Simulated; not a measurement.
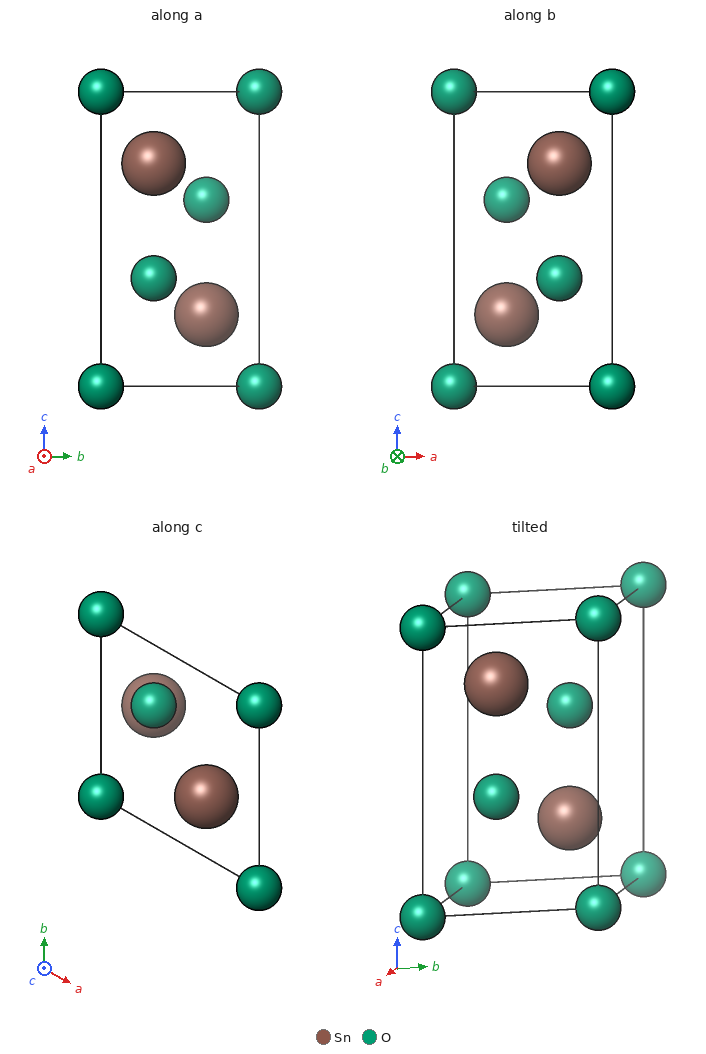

Crystal structure, spheres-only style, seen along the a axis, along the b axis, along the c axis and slightly off an axis. The outline marks the conventional unit cell.

Lattice parameters: a = 3.6628 Å, b = 3.6628 Å, c = 5.9142 Å, α = 90.000°, β = 90.000°, γ = 120.000°.

Put the structure into a CIF with its space group and independent sites, with free fractional coordinates to two decimals.

Answer.
```cif
data_structure
_symmetry_space_group_name_H-M 'P -3 m 1'
_symmetry_Int_Tables_number 164
_cell_length_a 3.6628
_cell_length_b 3.6628
_cell_length_c 5.9142
_cell_angle_alpha 90.000
_cell_angle_beta 90.000
_cell_angle_gamma 120.000
_cell_volume 68.72
loop_
_atom_site_label
_atom_site_type_symbol
_atom_site_symmetry_multiplicity
_atom_site_Wyckoff_symbol
_atom_site_fract_x
_atom_site_fract_y
_atom_site_fract_z
_atom_site_occupancy
Sn1 Sn 2 d 0.3333 0.6667 0.24 1
O1 O 2 d 0.3333 0.6667 0.63 1
O2 O 1 a 0.00 0.00 0.00 1
```

It derives from a structure type filled with these elements by a generator (whether the compound takes this form wasn't checked). Earlier steps of the study may have refined or changed the cell and positions. The program was used for an electronic-structure calculation on it.

Timing: the PBE single point behind this (10 atoms in its input) took 21 s of wall time on one thread of Arm Neoverse V1, with a peak memory of 0.49 GiB. Launch command: `dft run input.yaml --threads 1 --pin off --max-ram 2560MiB --backend cpu --events-out ev --progress --plain --runs-dir out`. The host was shared with other jobs. The program was a development build.
